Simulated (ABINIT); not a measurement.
# Completion of the band sum in GW: Te2W (P6_3/mmc)

Aim: few bands, with and without a completion of the sum over empty states, for Te2W (P6_3/mmc).

Main program and level: ABINIT 10.8.3; PBEsol and many-body steps on it, plane waves.

### Step 1. Set-up

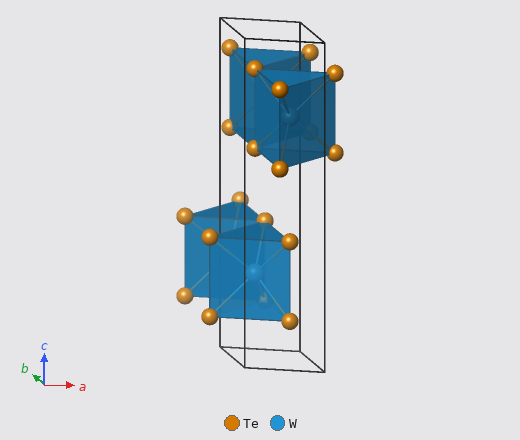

The starting structure, seen slightly off an axis (tellurium orange, tungsten blue). 1×2×1 cells are drawn. Some periodic images of atoms are drawn too.

Structure file:

```cif
data_structure
_symmetry_space_group_name_H-M 'P6_3/mmc'
_symmetry_Int_Tables_number 194
_cell_length_a 3.5615
_cell_length_b 3.5615
_cell_length_c 14.8472
_cell_angle_alpha 90.000
_cell_angle_beta 90.000
_cell_angle_gamma 120.000
_cell_volume 163.10
loop_
_atom_site_label
_atom_site_type_symbol
_atom_site_symmetry_multiplicity
_atom_site_Wyckoff_symbol
_atom_site_fract_x
_atom_site_fract_y
_atom_site_fract_z
_atom_site_occupancy
Te1 Te 4 f 0.33333 0.66667 0.87082 1
W1 W 2 c 0.33333 0.66667 0.25000 1
```

The cell and positions are those that the Materials Project relaxed with its own functionals (PBE, PBE+U or r2SCAN), kept fixed. Spin-orbit coupling is left out unless a step names it.

### Step 2. Empty states on the mesh, 3×3×1 mesh, 298 bands

This step: ABINIT 10.8.3; DFT, PBEsol, plane waves, norm-conserving pseudopotentials.

The sums over transitions need many empty states on a uniform mesh; this step solves for them.

File run.abi:

```
acell 3*1.0 Angstrom
rprim 
  3.561546647824 -0.000000000006 0.000000000000
  -1.780773323907 3.084389873782 0.000000000000
  0.000000000000 0.000000000000 14.847225700000
ntypat 2
znucl 52 74
natom 6
typat 1 1 1 1 2 2
xred 
  0.333333333333 0.666666666667 0.870815100000
  0.666666666667 0.333333333333 0.129184900000
  0.666666666667 0.333333333333 0.370815100000
  0.333333333333 0.666666666667 0.629184900000
  0.333333333333 0.666666666667 0.250000000000
  0.666666666667 0.333333333333 0.750000000000
pp_dirpath "pseudos"
pseudos "Te.upf, W.upf"
ecut 34
ngkpt 3 3 1
nshiftk 1
shiftk 0 0 0
kptopt 1
chksymbreak 0
iscf -2
irdden 1
istwfk *1
nband 298
nbdbuf 26
tolwfr 1e-09
nstep 60
prtvol 0
indata_prefix "in"
outdata_prefix "out"
tmpdata_prefix "tmp"
```

On the command line:

```sh
$ OMP_NUM_THREADS=1 mpirun -n 8 abinit run.abi > log
```

Numbers of over 12 decimals in the logs are rounded to 6 here.

The log of the run:

```text
.Version 10.8.3 of ABINIT. v10.8.2 released Aug 2026.

 Symmetries : space group P6_3/m m c (#194); Bravais hP (primitive hexag.)
[... echo of the input left out ...]
== DATASET  1 ==================================================================
-   mpi_nproc: 8, omp_nthreads: 1 (-1 if OMP is not activated)
-    --> not optimal distribution: autoparal keyword recommended in input file <--

--- !DatasetInfo
iteration_state: {dtset: 1, }
dimensions: {natom: 6, nkpt: 3, mband: 298, nsppol: 1, nspinor: 1, nspden: 1, mpw: 10443, }
cutoff_energies: {ecut:  34.0, pawecutdg:  -1.0, }
[...]
2.59834    2.59834    2.60790    2.60790    2.61856    2.62988    2.63560    2.63875
   2.63875    2.64175    2.64175    2.65915    2.65915    2.70727    2.70858    2.71463
   2.72013    2.74074
 prteigrs : prtvol=0 or 1, do not print more k-points.

== END DATASET(S) ==============================================================
================================================================================

 -outvars: echo values of variables after computation  --------
            nband         298
             nkpt           3
          spgroup         194
 [... the other variables as echoed above ...]

 Calculation completed.
```

Run time: 4.8 min. Hardware: 8 MPI ranks of Intel Xeon Platinum 8488C (Sapphire Rapids), shared host; peak memory 0.85 GiB.

Numbers from this step:

| Item | Value |
| --- | --- |
| gap | 0.9396 eV |
| k of the valence top | 0.3333, 0.3333, 0 |
| k of the conduction bottom | 0.3333, 0.3333, 0 |
| least direct gap | 0.9396 eV |
| k points computed | 3 |
| lowest point of the top converged band, above the valence top | 61.3573 eV |

On this mesh the gap is 0.940 eV.

The density comes from a self-consistent run that is not shown.

### Step 3. Screening, 3×3×1 mesh, 272 bands, screening to 152.4 eV

The RPA dielectric matrix is built and inverted for each q.

This step: RPA screening on PBEsol, plane waves, norm-conserving pseudopotentials.

run.abi, as its differences from that of step 2:

```diff
@@ -24,10 +24,11 @@
 chksymbreak 0
-iscf -2
-irdden 1
 istwfk *1
-nband 298
-nbdbuf 26
-tolwfr 1e-09
-nstep 60
-prtvol 0
+occopt 1
+irdwfk 1
+optdriver 3
+nband 272
+ecuteps 5.6
+inclvkb 2
+awtr 1
+symchi 1
 indata_prefix "in"
```

The log of the run:

```text
.Version 10.8.3 of ABINIT. v10.8.2 released Aug 2026.

 Symmetries : space group P6_3/m m c (#194); Bravais hP (primitive hexag.)
[... echo of the input left out ...]
== DATASET  1 ==================================================================
-   mpi_nproc: 8, omp_nthreads: 1 (-1 if OMP is not activated)

--- !DatasetInfo
iteration_state: {dtset: 1, }
dimensions: {natom: 6, nkpt: 3, mband: 272, nsppol: 1, nspinor: 1, nspden: 1, mpw: 10443, }
cutoff_energies: {ecut:  34.0, pawecutdg:  -1.0, }
electrons: {nelect:   9.20000000E+01, charge:   0.00000000E+00, occopt:   1.00000000E+00, tsmear:   1.00000000E-02, }

 SCREENING: Calculation of the susceptibility and dielectric matrices

 Based on a program developped by R.W. Godby, V. Olevano, G. Onida, and L. Reining.
 Incorporated in ABINIT by V. Olevano, G.-M. Rignanese, and M. Torrent.
.Using double precision arithmetic ; gwpc =  8

[... cell and pseudopotentials left out ...]
--------------------------------------------------------------------------------

 ==== K-mesh for the wavefunctions ====
 Number of points in the irreducible wedge :     3
[... list of points left out ...]
 Together with 24 symmetry operations and time-reversal symmetry
 yields     9 points in the full Brillouin Zone.

 ==== Q-mesh for the screening function ====
 Number of points in the irreducible wedge :     3
[... list of points left out ...]
 Together with 24 symmetry operations and time-reversal symmetry
 yields     9 points in the full Brillouin Zone.

 setmesh: FFT mesh size selected  =    24x   24x  108
          total number of points  =        62208

 vcoul_init : cutoff-mode = AUXILIARY_FUNCTION
 q-points for optical limit:   1
     1)      0.000010    0.000020    0.000030

- screening: taking advantage of time-reversal symmetry
- Maximum band index for partially occupied states nbvw = 46
- Remaining bands to be divided among processors   nbcw = 226
- Number of bands treated by each node ~28

 Number of electrons calculated from density =   92.0000; Expected =   92.0000
 average of density, n =  0.083587
 r_s =    1.4188
 omega_plasma =   27.8885 [eV]

 calculating chi0 at frequencies [eV] :
  1    0.000000E+00    0.000000E+00
  2    0.000000E+00    2.788846E+01

--------------------------------------------------------------------------------
  q-point number  1        q = ( 0.000000, 0.000000, 0.000000) [r.l.u.]
--------------------------------------------------------------------------------
[... chi0 elements left out ...]
 For q-point:  0.000010 0.000020 0.000030
  dielectric constant =  27.5445
  dielectric constant without local fields =  32.0707

  Average fulfillment of the sum rule on Im[epsilon] for q-point    1 :     87.21  [%]
[... wings left out ...]
  q-point number  2        q = ( 0.333333, 0.000000, 0.000000) [r.l.u.]
--------------------------------------------------------------------------------
[... chi0 elements left out ...]
  Average fulfillment of the sum rule on Im[epsilon] for q-point    2 :     81.54  [%]

 [... 1 further q-points ...]
```

It took 2.3 min on 8 MPI ranks; peak memory 3.8 GiB; 18 min of CPU time.

This step gave:

```yaml
eps_infinity_with_local_fields_on_this_mesh_along_the_program_s_q_direction: 27.54
the_same_without_local_fields: 32.07
plasma_frequency: 27.89 eV
plane_waves_in_the_screening_matrix: 713
```

Local fields lower ε∞ by 14 %. On a Γ-centred mesh this coarse the value itself is usually too large, while a short band sum pulls it down.

### Step 4. 272 bands

The self-energy is evaluated for the states that the input lists, and the levels follow from it, in one-shot runs by the linearised quasiparticle equation.

This step: G0W0 on PBEsol, plane waves, norm-conserving pseudopotentials.

run.abi, as its differences from that of step 3:

```diff
@@ -27,8 +27,17 @@
 irdwfk 1
-optdriver 3
+optdriver 4
 nband 272
+gwcalctyp 0
+ecutsigx 34
+symsigma 1
+nkptgw 2
+kptgw 
+  0.3333333333 0.3333333333 0.0000000000
+  0.0000000000 0.0000000000 0.0000000000
+bdgw 
+  45 48
+  45 48
 ecuteps 5.6
-inclvkb 2
-awtr 1
-symchi 1
+irdscr 1
+ppmodel 1
 indata_prefix "in"
```

The log of the run:

```text
.Version 10.8.3 of ABINIT. v10.8.2 released Aug 2026.

 Symmetries : space group P6_3/m m c (#194); Bravais hP (primitive hexag.)
[... echo of the input left out ...]
== DATASET  1 ==================================================================
-   mpi_nproc: 8, omp_nthreads: 1 (-1 if OMP is not activated)

--- !DatasetInfo
iteration_state: {dtset: 1, }
dimensions: {natom: 6, nkpt: 3, mband: 272, nsppol: 1, nspinor: 1, nspden: 1, mpw: 10443, }
cutoff_energies: {ecut:  34.0, pawecutdg:  -1.0, }
electrons: {nelect:   9.20000000E+01, charge:   0.00000000E+00, occopt:   1.00000000E+00, tsmear:   1.00000000E-02, }

 SIGMA: Calculation of the GW corrections

 Based on a program developped by R.W. Godby, V. Olevano, G. Onida, and L. Reining.
 Incorporated in ABINIT by V. Olevano, G.-M. Rignanese, and M. Torrent.
.Using double precision arithmetic ; gwpc =  8

[... cell and pseudopotentials left out ...]
--------------------------------------------------------------------------------

 ==== K-mesh for the wavefunctions ====
 Number of points in the irreducible wedge :     3
[... list of points left out ...]
 Together with 24 symmetry operations and time-reversal symmetry
 yields     9 points in the full Brillouin Zone.

 ==== Q-mesh for screening function ====
 Number of points in the irreducible wedge :     3
[... list of points left out ...]
 Together with 24 symmetry operations and time-reversal symmetry
 yields     9 points in the full Brillouin Zone.

 vcoul_init : cutoff-mode = AUXILIARY_FUNCTION
 q-points for optical limit:   1
     1)      0.000010    0.000020    0.000030
 setmesh: FFT mesh size selected  =    32x   32x  150
          total number of points  =       153600

 Number of electrons calculated from density =   92.0000; Expected =   92.0000
 average of density, n =  0.083587
 r_s =    1.4188
 omega_plasma =   27.8885 [eV]

 === KS Band Gaps ===
  >>>> For spin  1
   Minimum direct gap =   0.9397 [eV], located at k-point      :   0.3333  0.3333  0.0000
   Fundamental gap    =   0.9397 [eV], Top of valence bands at :   0.3333  0.3333  0.0000
                                       Bottom of conduction at :   0.3333  0.3333  0.0000
 SIGMA fundamental parameters:
 PLASMON POLE MODEL  1
 number of plane-waves for SigmaX                10399
 number of plane-waves for SigmaC and W            713
 number of plane-waves for wavefunctions         10399
 number of bands                                   272
 number of independent spin polarizations            1
 number of spinorial components                      1
 number of k-points in IBZ                           3
 number of q-points in IBZ                           3
 number of symmetry operations                      24
 number of k-points in BZ                            9
 number of q-points in BZ                            9
 number of frequencies for dSigma/dE                 9
 frequency step for dSigma/dE [eV]                0.25
 number of omega for Sigma on real axis              0
 max omega for Sigma on real axis  [eV]           0.00
 zcut for avoiding poles [eV]                     0.10

 EPSILON^-1 parameters (SCR file):
 dimension of the eps^-1 matrix on file            713
 dimension of the eps^-1 matrix used               713
 number of plane-waves for wavefunctions         10399
 number of bands                                   272
 number of q-points in IBZ                           3
 number of frequencies                               2
 number of real frequencies                          1
 number of imag frequencies                          1

 matrix elements of self-energy operator (all in [eV])

 Perturbative Calculation

--- !SelfEnergy_ee
iteration_state: {dtset: 1, }
kpoint     : [   0.333,    0.333,    0.000, ]
spin       : 1
KS_gap     :    0.940
QP_gap     :    1.531
Delta_QP_KS:    0.591
data: !SigmaeeData |
     Band     E0 <VxcDFT>   SigX SigC(E0)      Z dSigC/dE  Sig(E)    E-E0       E
       45   7.168 -14.377 -15.386   1.004   0.775  -0.290 -14.381  -0.004   7.164
       46   7.323 -14.879 -15.848   0.992   0.774  -0.292 -14.862   0.017   7.340
       47   8.263 -15.555 -10.612  -4.152   0.769  -0.300 -14.946   0.608   8.871
       48   8.263 -15.555 -10.612  -4.152   0.769  -0.300 -14.946   0.608   8.871

--- !SelfEnergy_ee
iteration_state: {dtset: 1, }
kpoint     : [   0.000,    0.000,    0.000, ]
spin       : 1
KS_gap     :    3.023
QP_gap     :    2.941
Delta_QP_KS:   -0.082
data: !SigmaeeData |
     Band     E0 <VxcDFT>   SigX SigC(E0)      Z dSigC/dE  Sig(E)    E-E0       E
       45   6.478 -13.801 -14.633   0.855   0.777  -0.286 -13.783   0.018   6.496
       46   7.254 -15.013 -15.556   0.608   0.776  -0.288 -14.962   0.051   7.304
       47  10.277 -13.982 -10.386  -3.635   0.790  -0.266 -14.013  -0.031  10.246
       48  10.277 -13.982 -10.386  -3.635   0.790  -0.266 -14.013  -0.031  10.246

== END DATASET(S) ==============================================================
================================================================================

 -outvars: echo values of variables after computation  --------
           etotal      0.0000000000E+00
            nband         272
             nkpt           3
          spgroup         194
 [... the other variables as echoed above ...]

 Calculation completed.
```

Wall time 32 s (8 MPI ranks); peak memory 2.8 GiB.

This step gave:

```
G0W0 gap on the points computed              : 1.531 eV
starting gap on the mesh                     : 0.9396 eV
k of the valence top                         : 0.3333, 0.3333, 0
k of the conduction bottom                   : 0.3333, 0.3333, 0
Z at the valence top                         : 0.774
Z at the conduction bottom                   : 0.769
least direct G0W0 gap on the computed points : 1.531 eV
```

The gap on the mesh goes from 0.94 eV to 1.53 eV, a correction of +0.59 eV.

### Step 5. Screening, 3×3×1 mesh, 66 bands, screening to 152.4 eV

This step: RPA screening on PBEsol, plane waves, norm-conserving pseudopotentials.

run.abi, as its differences from that of step 4:

```diff
@@ -27,17 +27,8 @@
 irdwfk 1
-optdriver 4
-nband 272
-gwcalctyp 0
-ecutsigx 34
-symsigma 1
-nkptgw 2
-kptgw 
-  0.3333333333 0.3333333333 0.0000000000
-  0.0000000000 0.0000000000 0.0000000000
-bdgw 
-  45 48
-  45 48
+optdriver 3
+nband 66
 ecuteps 5.6
-irdscr 1
-ppmodel 1
+inclvkb 2
+awtr 1
+symchi 1
 indata_prefix "in"
```

The log of the run:

```text
.Version 10.8.3 of ABINIT. v10.8.2 released Aug 2026.

 Symmetries : space group P6_3/m m c (#194); Bravais hP (primitive hexag.)
[... echo of the input left out ...]
== DATASET  1 ==================================================================
-   mpi_nproc: 8, omp_nthreads: 1 (-1 if OMP is not activated)

--- !DatasetInfo
iteration_state: {dtset: 1, }
dimensions: {natom: 6, nkpt: 3, mband: 66, nsppol: 1, nspinor: 1, nspden: 1, mpw: 10443, }
cutoff_energies: {ecut:  34.0, pawecutdg:  -1.0, }
electrons: {nelect:   9.20000000E+01, charge:   0.00000000E+00, occopt:   1.00000000E+00, tsmear:   1.00000000E-02, }

 SCREENING: Calculation of the susceptibility and dielectric matrices

 Based on a program developped by R.W. Godby, V. Olevano, G. Onida, and L. Reining.
 Incorporated in ABINIT by V. Olevano, G.-M. Rignanese, and M. Torrent.
.Using double precision arithmetic ; gwpc =  8

[... cell and pseudopotentials left out ...]
--------------------------------------------------------------------------------

 ==== K-mesh for the wavefunctions ====
 Number of points in the irreducible wedge :     3
[... list of points left out ...]
 Together with 24 symmetry operations and time-reversal symmetry
 yields     9 points in the full Brillouin Zone.

 ==== Q-mesh for the screening function ====
 Number of points in the irreducible wedge :     3
[... list of points left out ...]
 Together with 24 symmetry operations and time-reversal symmetry
 yields     9 points in the full Brillouin Zone.

 setmesh: FFT mesh size selected  =    24x   24x  108
          total number of points  =        62208

 vcoul_init : cutoff-mode = AUXILIARY_FUNCTION
 q-points for optical limit:   1
     1)      0.000010    0.000020    0.000030

- screening: taking advantage of time-reversal symmetry
- Maximum band index for partially occupied states nbvw = 46
- Remaining bands to be divided among processors   nbcw = 20
- Number of bands treated by each node ~2

 Number of electrons calculated from density =   92.0000; Expected =   92.0000
 average of density, n =  0.083587
 r_s =    1.4188
 omega_plasma =   27.8885 [eV]

 calculating chi0 at frequencies [eV] :
  1    0.000000E+00    0.000000E+00
  2    0.000000E+00    2.788846E+01

--------------------------------------------------------------------------------
  q-point number  1        q = ( 0.000000, 0.000000, 0.000000) [r.l.u.]
--------------------------------------------------------------------------------
[... chi0 elements left out ...]
 For q-point:  0.000010 0.000020 0.000030
  dielectric constant =  26.7569
  dielectric constant without local fields =  31.7422

  Average fulfillment of the sum rule on Im[epsilon] for q-point    1 :     35.11  [%]
[... wings left out ...]
  q-point number  2        q = ( 0.333333, 0.000000, 0.000000) [r.l.u.]
--------------------------------------------------------------------------------
[... chi0 elements left out ...]
  Average fulfillment of the sum rule on Im[epsilon] for q-point    2 :     24.63  [%]

 [... 1 further q-points ...]
```

Elapsed: 26 s, on 8 MPI ranks; peak memory 2.7 GiB.

Numbers from this step:

```yaml
eps_infinity_with_local_fields_on_this_mesh_along_the_program_s_q_direction: 26.76
the_same_without_local_fields: 31.74
plasma_frequency: 27.89 eV
plane_waves_in_the_screening_matrix: 713
```

(Continued in part 2 of 2.)

[Paths, hosts, dates, memory and timing lines, banners, echoed tables and standing remarks are left out of the program output.]

[Logs are printed without paths, hosts, clocks, repeated set-up lines and the standing remarks that a program may print on its own settings, such as how far it seeks lower states.]

[Runs of the session that timed out or met a known fault of the program may be left out.]

[Hosts, paths, dates, database ids (printed as entryN), source tags and the programs' standing remarks are cut or masked in the printed files.]

[G0W0 gaps are taken among the corrected bands and points alone; a level outside them can change the order at an edge.]

[Where the unnamed code stands beside ABINIT at settings called matched, ABINIT's density can come from a denser mesh and the files from another edition; pairs whose starting gaps differed by over 0.03 eV were left out, so agreement reads better than it is.]
